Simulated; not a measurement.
**Single-point calculation, with input and output: EuYO2**

The run: single-point calculation of EuYO2 (R-3m, 4 atoms in the cell). Method and program: DFT LDA+U, scalar-relativistic, plane waves, PAW, Ueff = 6 eV on Eu f, spin-polarised.

The structure derives from a Materials Project entry. Figures and captions count atoms from 1; the log counts them from 0 in places.

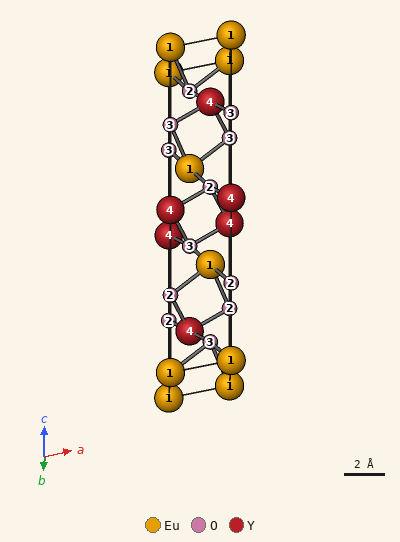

**Figure 1.** The structure as given in the input (ball-and-stick view of the cell 3 times as large as that of the calculation, set on its symmetry axes, seen at an oblique angle; atoms are numbered from 1 in the order of the input). Near neighbours in the crystal (not all of them lie inside the picture): Eu has 6 O at 2.61 Å; O has 3 Eu at 2.61 Å and 3 Y at 2.36 Å; Y has 6 O at 2.36 Å.

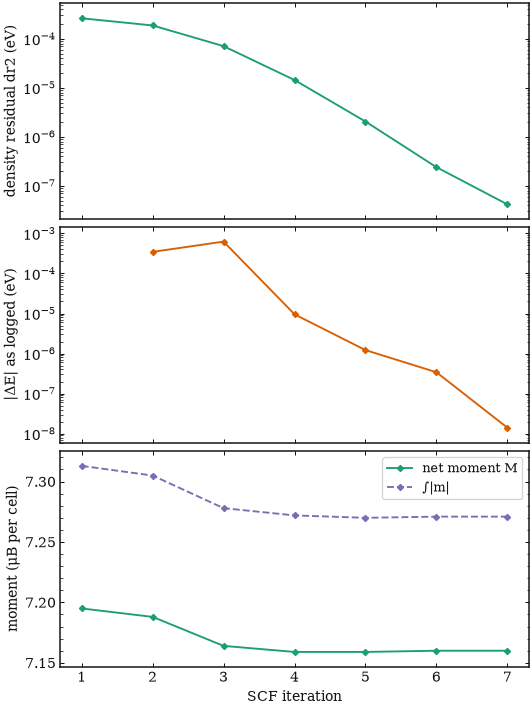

**Figure 2.** Convergence of the self-consistent field: density residual dr2, size of the energy change and magnetic moment against the SCF iteration. The residual falls at every step. The net moment stays at 7.2 μB per cell.

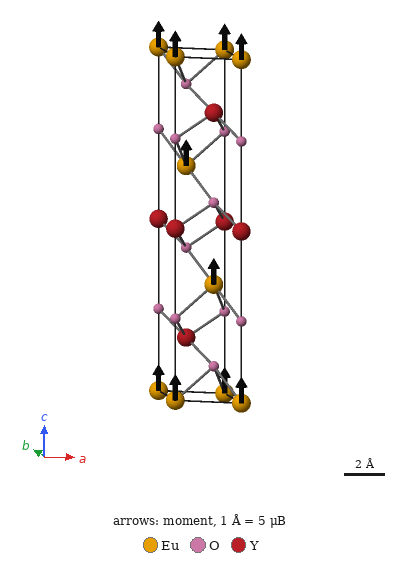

**Figure 3.** Magnetic moments of the sites as black arrows (ball-and-stick view of the cell 3 times as large as that of the calculation, set on its symmetry axes, seen slightly off an axis); small moments hardly show. The run is collinear, so the axis drawn is arbitrary. Site moments: Eu1 (6.78 μB). They are counted near the atoms and needn't add up to the moment of the cell. Atoms are counted from 1 in the order of the input.

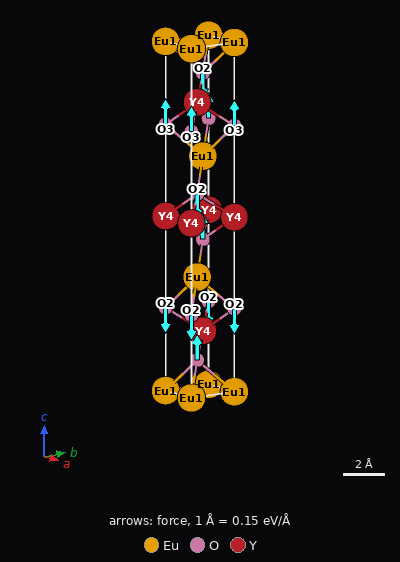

**Figure 4.** Forces on the atoms as teal arrows (ball-and-stick view of the cell 3 times as large as that of the calculation, set on its symmetry axes, seen slightly off an axis; atoms are numbered from 1 in the order of the input). The largest act on O2, O3 (0.20 eV/Å). The geometry is not a stationary point of this energy.

The input and output of the run follow.

### Input file
```yaml
crystal:
  lattice:
    - [1.7347813925, 1.0015765039, 5.8491250439]
    - [-1.7347813925, 1.0015765039, 5.8491250439]
    - [0.0, -2.0031530079, 5.8491250439]
  atoms:
    - { symbol: Eu, position: [0.0, 0.0, 0.0], spin: 7.0 }
    - { symbol: O, position: [0.238106, 0.238106, 0.238106] }
    - { symbol: O, position: [0.761894, 0.761894, 0.761894] }
    - { symbol: "Y", position: [0.5, 0.5, 0.5] }
basis:
  ecutwfc: 420
  ecutrho_ratio: 4
kpoints:
  mp_grid: { grid: [10, 10, 10] }
hamiltonian:
  xc: lda
  hubbard: { sites: [{ species: Eu, l: f, u_eff: 6.0 }] }
scf:
  occupations: { method: gaussian, width: 0.05 }
  lower_state_search: "off"
output:
  forces: true
  stress: true
  eigenvalues: true
  populations: true
  hubbard: { sites: [{ species: Eu, l: f }] }
magnetization:
  spin_polarized: true
checkpoint:
  read: start.run
  write: ck
  compress: false
  write_wavefunctions: false
  write_every: 100000
```

Run as:
```bash
dft run input.yaml --threads 4 --pin off --max-ram 9216MiB --backend cpu --events-out ev --progress --plain --runs-dir out
```

### What the program printed
```
basis.fft_grid_basis auto: the FFT boxes are laid along the combinations [[1, 0, -1], [0, 1, -1], [0, 0, 1]] of the cell's own vectors, 3.470, 3.470 and 6.183 Å long. The dense box has 24×24×45 points. Along the cell's own vectors, as sized, it would have 45×45×45, 3.52 times as many. Of the 12 symmetry operations that the crystal satisfies within crystal.symmetry.tolerance (time reversal apart; of a slab, those that keep its plane) the dense box along the cell's own vectors carries 12, and the one as laid loses 8 of those. basis.fft_grid_basis: typed keeps the cell's own vectors: state it where this run's energies or levels are differenced outside the engine with another run's, or held beside a run that keeps those vectors.
Eu: projections on atomic orbitals take those of the free atom [Kr 4d10] 4f7 5s2 5p6 5d0 6s2, of charge +0.00 (hamiltonian.pseudopotentials.projection_atoms); the dataset's partial waves leave at most 1.0e-3 of an orbital's norm unspanned inside its sphere
O: projections on atomic orbitals take those of the free atom [He] 2s2 2p4, of charge +0.00 (hamiltonian.pseudopotentials.projection_atoms); the dataset's partial waves leave at most 1.9e-8 of an orbital's norm unspanned inside its sphere
Y: projections on atomic orbitals take those of the free atom [Ar 3d10] 4s2 4p6 4d1 5s2, of charge +0.00 (hamiltonian.pseudopotentials.projection_atoms); the dataset's partial waves leave at most 3.7e-6 of an orbital's norm unspanned inside its sphere
Engine: dft, aarch64-unknown-linux-gnu
Pseudopotentials: kind: paw
Pseudopotential: Eu, paw, valence charge 17, recommended cutoff 420 eV (normal), Eu.paw
Pseudopotential: O, paw, valence charge 6, recommended cutoff 420 eV (normal), O.paw
Pseudopotential: Y, paw, valence charge 11, recommended cutoff 420 eV (normal), Y.paw
Functional definition: SPW92
  exchange = slater_x
  correlation = pw_c
Crystal: 4 atoms, lattice volume = 60.978 Å³
Basis set: ecut = 420 eV, 1183 PW (Γ), FFT grids on a1−a3, a2−a3, a3
Bands: 29, of which v1, the nominal top of the filled ones, is band 20 counted from 1 (19 counted from 0)
Symmetry: 12 space group operations
Space group: R-3m (ITA 166), of the structure as read, at distance tolerance 3.9e-5 Å
Magnetic group: BNS 166.97 (UNI 1327), of the structure as read, at distance tolerance 3.9e-5 Å
k-points: 116 of 1000
Non-local potential: Eu, projectors of the file, l = 0: 3, l = 1: 2, l = 2: 2, l = 3: 3
Non-local potential: O, projectors of the file, l = 0: 2, l = 1: 2, l = 2: 1
Non-local potential: Y, projectors of the file, l = 0: 3, l = 1: 2, l = 2: 2, l = 3: 1
PAW form: soft (Blöchl's): semilocal exchange-correlation on the pseudo side does not see the compensation charge
PAW frozen core: Eu, regenerated for the run's functional, and the local potential with it (the file was generated under x = pbe(κ = 0.804, μ = 0.2195149727645171), c = pbe(β = 0.06672455060314922))
PAW frozen core: O, regenerated for the run's functional, and the local potential with it (the file was generated under x = pbe(κ = 0.804, μ = 0.2195149727645171), c = pbe(β = 0.06672455060314922))
PAW frozen core: Y, regenerated for the run's functional, and the local potential with it (the file was generated under x = pbe(κ = 0.804, μ = 0.2195149727645171), c = pbe(β = 0.06672455060314922))
PAW one-centre angular grid: Eu, 590 points (default); XC on 64 Gauss nodes
PAW one-centre angular grid: O, 110 points (default); XC on 64 Gauss nodes
PAW one-centre angular grid: Y, 590 points (default); XC on 64 Gauss nodes
Initial density: read from a saved state, or passed on in memory by an earlier SCF of this step, an earlier step, the calling program or the single point that the run made first
Stability of the state it starts from, as read at its close in the collinear treatment: not read negative (Ritz values of 1 − χ₀K, real part plus size of imaginary part, from 0.71 to 3.2, by its mixing steps under the symmetry group of the SCF that read it); nothing settles its magnetic order
Starting moments: Σ|m| = 7 μB on 1 of 4 sites; this step starts from the density that it was given
Initial wavefunctions: pseudopotential atomic-orbital guess
Functional: x = slater, c = lda
iter 1 solved again at ethr=4.04e-7 eV; its pass at ethr=3.10e-3 eV (dr2=1.62e-4 eV) is discarded
SCF iter   1: F=—  HF=-13428.370864 eV  |F-HF|=—  |Δ(HF+E_count)|=         —  Δρ=8.84e-4 (↑8.84e-4 ↓8.21e-4)  dr2=2.62e-4  dr2_m=3.82e-4  M=7.195 μB ∫|m|=7.313 μB  β_m=0.30  ethr=4.04e-7  ⟨swp⟩=3.1  Hψ=47006  notcnv=0
preconditioner: auto → Kerker (q_TF=auto, 2.543 Å⁻¹)  [metal: Δε(μ)=0.014 eV  Ē_g=15.606 eV  σ=0.050 eV  W_gap=0.15  n_scr=22 (ndim 8)  ℏωp=28.5 eV  f_vac=0.000  D(μ)=1.60/eV (n_scr^D=10)]
spin=Collinear: Kerker preconditioning applied to the charge; magnetization (m = ρ↑ − ρ↓) channel mixes plain (no charge-response kernel on spin).
SCF iter   2: F=—  HF=-13428.371210 eV  |F-HF|=—  |Δ(HF+E_count)|=   3.46e-4  Δρ=7.00e-4 (↑7.00e-4 ↓6.47e-4)  dr2=1.87e-4  dr2_m=2.38e-4  M=7.188 μB ∫|m|=7.305 μB  β_m=0.65  ethr=4.04e-7  ⟨swp⟩=1.8  Hψ=8619  notcnv=0
SCF iter   3: F=—  HF=-13428.371834 eV  |F-HF|=—  |Δ(HF+E_count)|=   6.24e-4  Δρ=2.04e-4 (↑2.04e-4 ↓1.47e-4)  dr2=7.07e-5  dr2_m=1.21e-5  M=7.164 μB ∫|m|=7.278 μB  β_m=0.58  ethr=4.04e-7  ⟨swp⟩=2.2  Hψ=12415  notcnv=0
SCF iter   4: F=—  HF=-13428.371843 eV  |F-HF|=—  |Δ(HF+E_count)|=   9.56e-6  Δρ=9.36e-5 (↑9.36e-5 ↓8.23e-5)  dr2=1.44e-5  dr2_m=3.38e-6  M=7.159 μB ∫|m|=7.272 μB  β_m=0.79  ethr=1.77e-7  ⟨swp⟩=1.9  Hψ=9436  notcnv=0
SCF iter   5: F=—  HF=-13428.371842 eV  |F-HF|=—  |Δ(HF+E_count)|=   1.22e-6  Δρ=3.18e-5 (↑3.18e-5 ↓2.51e-5)  dr2=2.05e-6  dr2_m=6.62e-8  M=7.159 μB ∫|m|=7.270 μB  β_m=0.68  ethr=3.60e-8  ⟨swp⟩=2.2  Hψ=9308  notcnv=0
SCF iter   6: F=—  HF=-13428.371842 eV  |F-HF|=—  |Δ(HF+E_count)|=   3.42e-7  Δρ=1.21e-5 (↑1.21e-5 ↓1.03e-5)  dr2=2.40e-7  dr2_m=3.07e-8  M=7.160 μB ∫|m|=7.271 μB  β_m=0.70  ethr=5.12e-9  ⟨swp⟩=2.0  Hψ=8197  notcnv=0
SCF iter   7: F=-13428.371842 eV  HF=-13428.371842 eV  |F-HF|=5.91e-9  |Δ(HF+E_count)|=   1.41e-8  Δρ=5.87e-6 (↑5.41e-6 ↓5.87e-6)  dr2=4.18e-8  dr2_m=1.34e-8  M=7.160 μB ∫|m|=7.271 μB  ethr=2.50e-10  ⟨swp⟩=5.8  Hψ=24492  notcnv=0
SCF 1 converged in 7 iterations: F = -13428.371842 eV  dr2 = 4.18e-8
  greatest PAW one-centre occupation: 1.000 electrons in one spin orbital (limit 2), on the Eu atom at site 0 (counted from 0), in its partial waves of l = 0
SCF converged after 7 iterations
Magnetization: 7.1597 μB (23.5799 up, 16.4201 down)
Absolute magnetization: 7.2708 μB (∫|ρ↑−ρ↓|, with the PAW one-centre terms)
Spin contamination: 0.0162 ħ² per cell (⟨S²⟩ above its minimum at these occupations)
Per-site moments (μB) at R_I (Å): [(6.7825117572471605, 1.076050245684985), (-0.02298534088146063, 0.9747634830194176), (-0.02298534088146097, 0.9747634830194178), (0.004934685307546551, 0.9747634830194176)]
Free energy (F): -13428.371842 eV
Harris-Foulkes:  -13428.371842 eV  (|F-HF|=5.91e-9)
Internal energy: -13428.369883 eV  (E = F + TS)
E sigma→0 (E₀):  -13428.370862 eV
Entropy (-TS):   -0.001958 eV (-0.490 meV/atom)
Fermi energy:    14.540174 eV
--- Per-component energies (eV) ---
  E_band       = 4.838496
  E_kinetic    = 1010.392219
  E_local      = -2682.588602  (includes V_loc(G=0)·N_el)
  E_nonlocal   = 636.878463
  E_hartree    = 1006.200361
  E_xc         = -496.051391
  E_vxc        = -592.333841  (∫ρ·V_xc dr)
  E_hubbard    = 0.234190  (on-site DFT+U / exact-exchange correction)
  E_vhub       = -20.411117  (the Hubbard potential's part of the band-sum identity)
  E_paw        = -9209.082649  (= ΣΔE_a)
  E_vpaw       = -359.506961  (= ΣTr[D̂ρ^β])
  E_aug_tail   = 0.004962  (compensation charges beyond the density's cutoff)
  E_ewald      = -3696.015753
  E_core_change = 1.658317  (= ΣΔE_core)
  E_smearing   = -0.001958  (= −TS)
  E_closure    = 0.000000  (closes the sum)
  Σ components = -13428.371842   (vs F -13428.371842, Δ=0.00e0)
--- Forces (eV/Å), atoms counted from 1 ---
  atom   1  Eu     0.00000000     0.00000000    -0.00000000
  atom   2  O      0.00000000     0.00000000    -0.20084072
  atom   3  O      0.00000000    -0.00000000     0.20084072
  atom   4  Y     -0.00000000     0.00000000    -0.00000000
  max |Σ_I F_I| component: 2.78e-17 eV/Å
--- Stress (GPa, compression-positive) ---
       -7.940860       0.000000       0.000000
        0.000000      -7.940860       0.000000
       -0.000000       0.000000      -8.742038
  P = ⅓ Tr σ = -8.2079 GPa (-82.079 kbar)
--- Band table (eV; the first three rows and the last of 232) ---
  k-point 0 ↑: bands = ["-28.5779", "-26.3235", "-9.3131", "-8.3867", "-8.3867", "-5.8295", "-5.0030", "-4.7680", "-4.7680", "-3.1507", "7.4006", "8.5090", "8.5090", "9.7828", "9.8276", "9.8276", "11.8425", "12.1454", "12.1454", "12.3205", "12.3729", "12.4991", "12.4991", "13.9736", "15.2493", "15.7271", "15.7271", "16.9264", "17.8003"]
  k-point 1 ↑: bands = ["-28.5699", "-26.3135", "-9.2633", "-8.5233", "-8.4038", "-5.8204", "-5.2293", "-4.7942", "-4.5116", "-3.2558", "7.5857", "8.5655", "8.6011", "9.4700", "9.7267", "9.7709", "11.8647", "12.1287", "12.1454", "12.2846", "12.3247", "12.4173", "12.4747", "14.3840", "15.3834", "15.7436", "16.0333", "16.8989", "17.4451"]
  k-point 2 ↑: bands = ["-28.5491", "-26.2869", "-9.1377", "-8.8342", "-8.4481", "-5.7761", "-5.5844", "-4.8624", "-4.1579", "-3.4975", "7.9602", "8.5888", "8.7028", "9.0629", "9.6110", "9.6373", "11.9178", "12.0890", "12.1373", "12.2136", "12.2398", "12.3140", "12.4345", "14.9512", "15.3126", "16.4251", "16.7727", "16.8154", "16.9042"]
  k-point 115 ↓: bands = ["-28.5712", "-23.3780", "-9.1784", "-8.3798", "-8.3798", "-5.7242", "-3.9956", "-2.4297", "-2.4297", "-2.1815", "8.2786", "8.7761", "8.7761", "8.9443", "9.6985", "9.6985", "15.4539", "16.1268", "16.5656", "16.5656", "16.9577", "17.3759", "18.2085", "18.2085", "19.6760", "19.6760", "20.8526", "20.8526", "22.0028"]
Occupation matrices written to [file]
--- Löwdin populations: 4 sites ---
  site symbol       q [e]    m [muB]
     0     Eu     16.7405     7.1765
     1      O      6.5488    -0.0248
     2      O      6.5488    -0.0248
     3      Y     10.0774     0.0288
  spilling = 0.002111 (of n_electrons = 40.000000)
--- Occupation matrices: 1 shell (run DFT+U table (all-electron-ortho-atomic); ε = 1.05e-3) ---
  Eu0 f_4F: site group D3d (-3m)
  Eu0 f_4F up     Tr n = 6.9406  λ = 0.988 0.989 0.989 0.992 0.994 0.994 0.994  [y(3x2-y2) 0.81 A2u(1.00) | 2× z(x2-y2) 0.36 Eu(1.00) | z3 0.81 A2u(1.00) | 3× x(x2-3y2) 0.33 Eu(0.67)]
  Eu0 f_4F dn     Tr n = 0.0192  λ = 0.001 0.002 0.002 0.002 0.004 0.005 0.005  [4× x(x2-3y2) 0.25 Eu(0.50) | 3× z(x2-y2) 0.24 Eu(0.67)]
  Tr n, λ and their labels are of the run-group-symmetrised matrices; stabiliser: 12 of 24 elements of G0×{1,Θ} (closed), max defect 5.0e-15 at τ = 2.2e-4
```

### File populations.tsv
```
# site	symbol	l	j	q_up	q_dn
# orbitals = lowdin
# n_electrons = 40.000000
# spilling = 0.002111
# projection_atom_Eu: [Kr 4d10] 4f7 5s2 5p6 5d0 6s2
# projection_atom_O: [He] 2s2 2p4
# projection_atom_Y: [Ar 3d10] 4s2 4p6 4d1 5s2
0	Eu	0_5S	-	0.940642	0.939813
0	Eu	0_6S	-	0.167674	0.145231
0	Eu	1_5P	-	2.963060	2.944619
0	Eu	2_5D	-	0.938012	0.726100
0	Eu	3_4F	-	6.949141	0.026248
1	O	0_2S	-	0.833737	0.833811
1	O	1_2P	-	2.428282	2.453005
2	O	0_2S	-	0.833737	0.833811
2	O	1_2P	-	2.428282	2.453005
3	Y	0_4S	-	0.964447	0.963587
3	Y	0_5S	-	0.166712	0.162939
3	Y	1_4P	-	2.976960	2.976260
3	Y	2_4D	-	0.944953	0.921504
```

### Results in brief

| quantity | value |
| --- | --- |
| outcome | converged |
| space group (tolerance 0.01 Å) | R-3m (166) |
| electrons treated | 40 |
| free energy | −13428.3718 eV |
| Fermi energy | 14.540 eV |
| gap on the k-point mesh | none (metallic) |
| net moment of the cell | 7.16 μB |
| integrated absolute moment | 7.27 μB |
| pressure | −8.21 GPa |
| largest force (length of the vector) | 0.201 eV/Å |
| hardware | 4 threads of Arm Neoverse V1, 24 GiB of memory available, shared host |
| wall time | 8.2 s (CPU time 30 s) |
| peak memory | 0.77 GiB |

### Remarks

DFT+U on an f shell has many self-consistent states, and spin–orbit coupling is left out here. The cell is under a tension of 8.2 GPa at this level, so it is not at its equilibrium volume.
